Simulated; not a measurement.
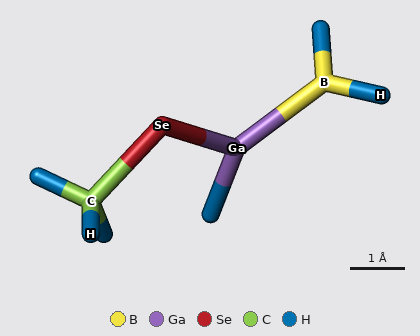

Fig. 1: The input geometry (stick view, seen at a tilt). Sticks mark near contacts.

**Run report: CH6BGaSe, molecular dynamics (part 1 of 2)**

System: CH6BGaSe.
Method: RKS revPBE-d4/6-31G*.

The geometry comes from this level: PBE0-D4/def2-TZVP.

**Input file**
```yaml
crystal:
  periodic: [false, false, false]
  atoms:
    - {symbol: B, position_ang: [-1.585073, 2.215990, 0.973505]}
    - {symbol: Ga, position_ang: [-0.568219, 0.791105, -0.132617]}
    - {symbol: Se, position_ang: [0.620223, -0.845851, 1.005666]}
    - {symbol: C, position_ang: [1.346131, -1.879029, -0.494739]}
    - {symbol: H, position_ang: [-2.719123, 2.051650, 1.318798]}
    - {symbol: H, position_ang: [-1.066937, 3.242831, 1.304378]}
    - {symbol: H, position_ang: [-0.467762, 0.632636, -1.693359]}
    - {symbol: H, position_ang: [0.972265, -2.898474, -0.423127]}
    - {symbol: H, position_ang: [1.036694, -1.434612, -1.438010]}
    - {symbol: H, position_ang: [2.431802, -1.876247, -0.420505]}
basis:
  gaussian: {orbitals: "6-31G*"}
hamiltonian: {xc: {name: revPBE}, dispersion: d4}
md: {timestep: 0.5 fs, n_steps: 20, ensemble: nve, temperature: 1000, initial_velocities: maxwell_boltzmann, seed: 847}
```

Machine: 4 threads of Intel Xeon, 15 GiB of memory available, shared host.

Launch command:
```bash
dft run in.yaml --threads 4 --pin off --events-out ev --progress --plain --max-ram 10444MiB
```

**The program's output**
```
Functional definition: revPBE
  name "revPBE"
  cite "Zhang & Yang, Phys. Rev. Lett. 80, 890 (1998) doi:10.1103/PhysRevLett.80.890"
  cite "Perdew, Burke & Ernzerhof, Phys. Rev. Lett. 77, 3865 (1996) doi:10.1103/PhysRevLett.77.3865"
  parameter kappa = 1.245
  parameter beta = 0.06672455060314922
  exchange = pbe_x(kappa = kappa, mu = beta*pi^2/3)
  correlation = pbe_c(beta = beta)
1340 factors; their error is unknown
mean field evaluation 1: about -119508.0652 eV, gradient 5.1e1 eV
mean field evaluation 2: about -119500.1802 eV, gradient 7.7e1 eV
mean field evaluation 4: about -119513.4185 eV, gradient 4.2e0 eV
mean field evaluation 8: about -119513.4801 eV, gradient 1.3e-1 eV
mean field evaluation 16: about -119513.4027 eV, gradient 1.6e-4 eV
mean field -119513.40269294 eV, -4392.0365398716 hartree, gradient 1.8e-5 eV, S^2 0.000000; 0 other end points of the search recorded, 0 dependent functions left out
the calculation of the forces begins
reference -119513.40274658 eV, -4392.0365418429 hartree; 41, 41 occupied and 71, 71 virtual orbitals, 1340 factors
md step     0: t =     0.00 fs  T =  1000.0 K  F+E_penalty+E_count = -119513.98113205 eV  E_kin = 1.034080 eV  conserved = -119512.94705205 eV  (28 SCF iters)
these checks for a lower state are left out or cut short: starts, cluster_reference, orbital_swaps, neighbouring_geometries, increment
1340 factors; their error is unknown
mean field -119513.39269031 eV, -4392.0361722818 hartree, gradient 1.8e-5 eV, S^2 0.000000; 0 other end points of the search recorded, 0 dependent functions left out
[... from here on the field's lines of each further geometry are left out, up to the last ...]
md step     1: t =     0.50 fs  T =   990.4 K  F+E_penalty+E_count = -119513.97023034 eV  E_kin = 1.024203 eV  conserved = -119512.94602692 eV  (29 SCF iters, 3 dispersion substeps)
md step     2: t =     1.00 fs  T =   927.9 K  F+E_penalty+E_count = -119513.90394918 eV  E_kin = 0.959520 eV  conserved = -119512.94442879 eV  (30 SCF iters, 3 dispersion substeps)
md step     3: t =     1.50 fs  T =   833.5 K  F+E_penalty+E_count = -119513.80474080 eV  E_kin = 0.861871 eV  conserved = -119512.94287002 eV  (30 SCF iters, 3 dispersion substeps)
md step     4: t =     2.00 fs  T =   729.4 K  F+E_penalty+E_count = -119513.69583848 eV  E_kin = 0.754211 eV  conserved = -119512.94162734 eV  (30 SCF iters, 3 dispersion substeps)
md step     5: t =     2.50 fs  T =   634.1 K  F+E_penalty+E_count = -119513.59642946 eV  E_kin = 0.655667 eV  conserved = -119512.94076207 eV  (32 SCF iters, 3 dispersion substeps)
md step     6: t =     3.00 fs  T =   560.8 K  F+E_penalty+E_count = -119513.52016229 eV  E_kin = 0.579915 eV  conserved = -119512.94024721 eV  (32 SCF iters, 3 dispersion substeps)
md step     7: t =     3.50 fs  T =   517.6 K  F+E_penalty+E_count = -119513.47524759 eV  E_kin = 0.535204 eV  conserved = -119512.94004374 eV  (30 SCF iters, 3 dispersion substeps)
md step     8: t =     4.00 fs  T =   507.5 K  F+E_penalty+E_count = -119513.46496134 eV  E_kin = 0.524822 eV  conserved = -119512.94013907 eV  (30 SCF iters, 3 dispersion substeps)
md step     9: t =     4.50 fs  T =   529.2 K  F+E_penalty+E_count = -119513.48783632 eV  E_kin = 0.547280 eV  conserved = -119512.94055608 eV  (30 SCF iters, 3 dispersion substeps)
md step    10: t =     5.00 fs  T =   576.3 K  F+E_penalty+E_count = -119513.53732659 eV  E_kin = 0.595989 eV  conserved = -119512.94133716 eV  (30 SCF iters, 3 dispersion substeps)
md step    11: t =     5.50 fs  T =   637.1 K  F+E_penalty+E_count = -119513.60127478 eV  E_kin = 0.658773 eV  conserved = -119512.94250224 eV  (30 SCF iters, 3 dispersion substeps)
md step    12: t =     6.00 fs  T =   694.3 K  F+E_penalty+E_count = -119513.66193149 eV  E_kin = 0.717953 eV  conserved = -119512.94397849 eV  (30 SCF iters, 3 dispersion substeps)
md step    13: t =     6.50 fs  T =   727.3 K  F+E_penalty+E_count = -119513.69761693 eV  E_kin = 0.752125 eV  conserved = -119512.94549187 eV  (31 SCF iters, 3 dispersion substeps)
md step    14: t =     7.00 fs  T =   716.7 K  F+E_penalty+E_count = -119513.68754188 eV  E_kin = 0.741089 eV  conserved = -119512.94645319 eV  (30 SCF iters, 3 dispersion substeps)
md step    15: t =     7.50 fs  T =   652.9 K  F+E_penalty+E_count = -119513.62113497 eV  E_kin = 0.675125 eV  conserved = -119512.94600952 eV  (31 SCF iters, 3 dispersion substeps)
md step    16: t =     8.00 fs  T =   548.1 K  F+E_penalty+E_count = -119513.51037690 eV  E_kin = 0.566789 eV  conserved = -119512.94358744 eV  (31 SCF iters, 3 dispersion substeps)
md step    17: t =     8.50 fs  T =   441.5 K  F+E_penalty+E_count = -119513.39646775 eV  E_kin = 0.456519 eV  conserved = -119512.93994897 eV  (30 SCF iters, 3 dispersion substeps)
md step    18: t =     9.00 fs  T =   385.6 K  F+E_penalty+E_count = -119513.33623111 eV  E_kin = 0.398694 eV  conserved = -119512.93753705 eV  (28 SCF iters, 3 dispersion substeps)
md step    19: t =     9.50 fs  T =   413.4 K  F+E_penalty+E_count = -119513.36591689 eV  E_kin = 0.427455 eV  conserved = -119512.93846202 eV  (31 SCF iters, 3 dispersion substeps)
the calculation of the forces begins
reference -119512.90000386 eV, -4392.0180663886 hartree; 41, 41 occupied and 71, 71 virtual orbitals, 1340 factors
1340 factors; their error is unknown
mean field evaluation 192: about -119512.8999 eV, gradient 3.9e-2 eV
mean field -119512.89994924 eV, -4392.0180643815 hartree, gradient 1.7e-5 eV, S^2 0.000000; 1 other end points of the search recorded, 0 dependent functions left out
the calculation of the forces begins
reference -119512.90000386 eV, -4392.0180663886 hartree; 41, 41 occupied and 71, 71 virtual orbitals, 1340 factors
md step    20: t =    10.00 fs  T =   512.1 K  F+E_penalty+E_count = -119513.47156973 eV  E_kin = 0.529580 eV  conserved = -119512.94198925 eV  (28 SCF iters, 3 dispersion substeps)
```

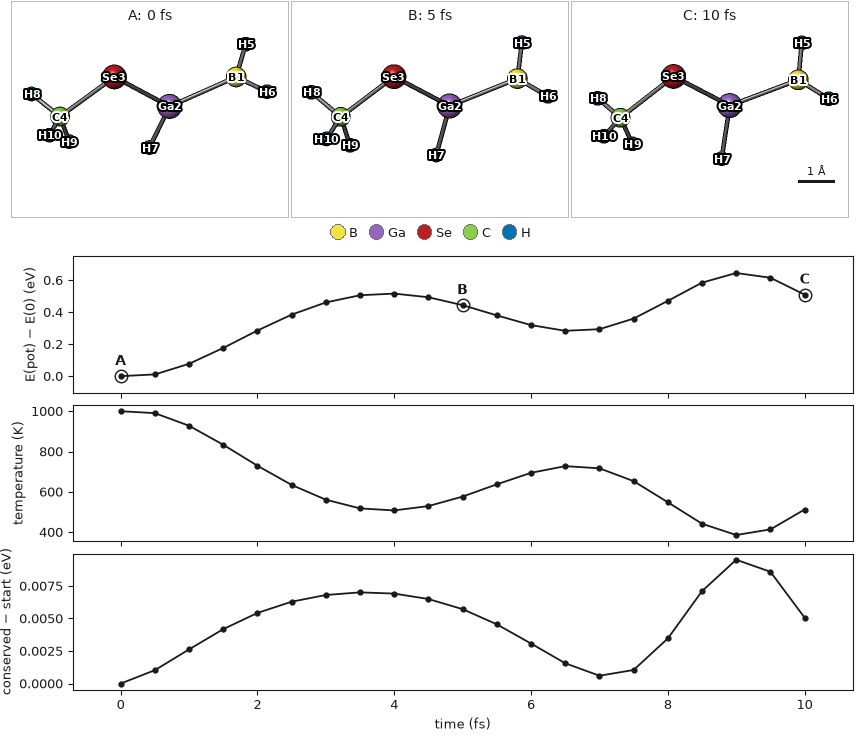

Fig. 2: Frames of the molecular dynamics (ball-and-stick, seen at a tilt) above the curves, on which the letters mark them. The trajectory kept here has 21 frames over 10 fs. The temperature starts at 1000 K, ranges from 386 to 1000 K and averages 573 K over the second half. The potential energy ends 0.510 eV above its first value. The conserved quantity stays within 0.0095 eV. After an unweighted best fit of the last frame on the first, the root-mean-square displacement is 0.19 Å, and H7 has moved furthest (0.32 Å).

```
Total energy: -119513.47162434 eV, -4392.0390730540 hartree
Atom 0 at    -1.605118     2.303076     0.882819 Å, force    -0.029876    -1.208584     0.265868 eV/Å
Atom 1 at    -0.587289     0.786416    -0.120965 Å, force     0.542697     0.850673    -0.606784 eV/Å
Atom 2 at     0.637632    -0.865054     1.019267 Å, force    -0.027393     0.131275     0.264930 eV/Å
Atom 3 at     1.342695    -1.855742    -0.529779 Å, force     1.754460     2.646864     0.500967 eV/Å
Atom 4 at    -2.660544     1.946424     1.347537 Å, force    -0.177023     0.588150     0.034892 eV/Å
Atom 5 at    -1.080726     3.354828     1.069006 Å, force    -0.103914     0.415168     0.047140 eV/Å
Atom 6 at    -0.213970     1.087984    -1.700819 Å, force    -0.154259    -0.547524     0.398428 eV/Å
Atom 7 at     0.825695    -2.708958    -0.591134 Å, force    -2.002803    -3.965158    -0.021618 eV/Å
Atom 8 at     1.114118    -1.323946    -1.408920 Å, force    -0.366005     1.155543    -1.433027 eV/Å
Atom 9 at     2.413451    -2.021133    -0.548999 Å, force     0.564116    -0.066407     0.549204 eV/Å
Dipole moment:    -0.057858    -0.075337    -0.193966 e Å
```

**Trajectory as extended XYZ (Å, eV, eV/Å), 20 of the 21 frames kept, from step=0 to step=20**
```
10
Properties=species:S:1:pos:R:3:forces:R:3 step=0 time_fs=0.0 energy=-119513.98113 temperature=1000.0
B    -1.5851    2.2160    0.9735    0.0886  -0.1229  -0.0892
Ga   -0.5682    0.7911   -0.1326   -0.1989   0.2754  -0.0123
Se    0.6202   -0.8459    1.0057   -0.0194   0.0392   0.6403
C     1.3461   -1.8790   -0.4947    0.0467  -0.0711  -0.1249
H    -2.7191    2.0516    1.3188   -0.2426  -0.0413   0.0699
H    -1.0669    3.2428    1.3044    0.1167   0.2168   0.0669
H    -0.4678    0.6326   -1.6934    0.0357  -0.0517  -0.2093
H     0.9723   -2.8985   -0.4231   -0.1240  -0.3708   0.0007
H     1.0367   -1.4346   -1.4380   -0.0940   0.1347  -0.3460
H     2.4318   -1.8762   -0.4205    0.3912  -0.0083   0.0039
10
Properties=species:S:1:pos:R:3:forces:R:3 step=1 time_fs=0.5 energy=-119513.97023 temperature=990.4
B    -1.5865    2.2210    0.9686    0.1789  -0.1156  -0.0552
Ga   -0.5692    0.7907   -0.1319   -0.1631   0.3104  -0.0696
Se    0.6211   -0.8469    1.0062   -0.0141   0.0643   0.6271
C     1.3475   -1.8751   -0.4929   -0.6102  -0.8523  -0.7464
H    -2.7151    2.0382    1.3195   -0.2631   0.0143   0.0867
H    -1.0608    3.2510    1.2934    0.0297   0.1382   0.0392
H    -0.4543    0.6607   -1.6988    0.0321  -0.0742  -0.1553
H     0.9410   -2.9238   -0.4315    0.3784   0.7116  -0.0652
H     1.0408   -1.4232   -1.4569    0.0283  -0.1183   0.2370
H     2.4337   -1.8785   -0.4382    0.4031  -0.0784   0.1017
10
Properties=species:S:1:pos:R:3:forces:R:3 step=2 time_fs=1.0 energy=-119513.90395 temperature=927.9
B    -1.5879    2.2259    0.9636    0.2507  -0.1043  -0.0136
Ga   -0.5702    0.7903   -0.1311   -0.1251   0.3455  -0.1383
Se    0.6220   -0.8479    1.0067   -0.0078   0.0859   0.6124
C     1.3488   -1.8714   -0.4913   -1.1085  -1.4024  -1.3116
H    -2.7116    2.0249    1.3203   -0.2628   0.0726   0.0963
H    -1.0546    3.2594    1.2825   -0.0599   0.0531   0.0112
H    -0.4407    0.6886   -1.7046    0.0263  -0.0971  -0.0905
H     0.9106   -2.9473   -0.4400    0.7998   1.5226  -0.0975
H     1.0449   -1.4121   -1.4753    0.1193  -0.3345   0.7402
H     2.4365   -1.8810   -0.4557    0.3681  -0.1415   0.1915
10
Properties=species:S:1:pos:R:3:forces:R:3 step=3 time_fs=1.5 energy=-119513.80474 temperature=833.5
B    -1.5892    2.2309    0.9587    0.3009  -0.0955   0.0337
Ga   -0.5712    0.7899   -0.1304   -0.0853   0.3810  -0.2154
Se    0.6228   -0.8488    1.0073   -0.0010   0.1045   0.5966
C     1.3499   -1.8680   -0.4899   -1.4390  -1.7607  -1.7939
H    -2.7088    2.0117    1.3214   -0.2421   0.1339   0.0983
H    -1.0486    3.2680    1.2716   -0.1485  -0.0323  -0.0152
H    -0.4270    0.7163   -1.7106    0.0184  -0.1210  -0.0179
H     0.8822   -2.9673   -0.4488    1.1330   2.0887  -0.1052
H     1.0494   -1.4018   -1.4918    0.1770  -0.5036   1.1441
H     2.4402   -1.8838   -0.4727    0.2866  -0.1950   0.2749
10
Properties=species:S:1:pos:R:3:forces:R:3 step=4 time_fs=2.0 energy=-119513.69584 temperature=729.4
B    -1.5905    2.2358    0.9537    0.3287  -0.0944   0.0848
Ga   -0.5722    0.7895   -0.1297   -0.0438   0.4171  -0.2973
Se    0.6237   -0.8498    1.0079    0.0057   0.1207   0.5803
C     1.3507   -1.8649   -0.4889   -1.6180  -1.9792  -2.1836
H    -2.7066    1.9988    1.3228   -0.2035   0.1979   0.0929
H    -1.0429    3.2766    1.2607   -0.2325  -0.1125  -0.0385
H    -0.4133    0.7437   -1.7167    0.0084  -0.1462   0.0592
H     0.8564   -2.9822   -0.4578    1.3853   2.4574  -0.0962
H     1.0542   -1.3927   -1.5057    0.2039  -0.6232   1.4448
H     2.4446   -1.8871   -0.4890    0.1658  -0.2375   0.3536
10
Properties=species:S:1:pos:R:3:forces:R:3 step=5 time_fs=2.5 energy=-119513.59643 temperature=634.1
B    -1.5917    2.2407    0.9488    0.3349  -0.1051   0.1375
Ga   -0.5732    0.7892   -0.1290   -0.0010   0.4539  -0.3804
Se    0.6246   -0.8508    1.0085    0.0118   0.1352   0.5639
C     1.3511   -1.8622   -0.4883   -1.6736  -2.1036  -2.4808
H    -2.7048    1.9864    1.3243   -0.1506   0.2638   0.0809
H    -1.0377    3.2848    1.2497   -0.3087  -0.1828  -0.0575
H    -0.3996    0.7707   -1.7227   -0.0034  -0.1728   0.1378
H     0.8340   -2.9913   -0.4671    1.5685   2.6747  -0.0765
H     1.0596   -1.3850   -1.5160    0.2043  -0.6950   1.6462
H     2.4494   -1.8909   -0.5045    0.0179  -0.2683   0.4289
```

Timing: the run behind this (10 atoms in its input) needed 19 s on 4 threads of Intel Xeon Platinum 8488C. The machine was shared with other jobs. The program was a development build.
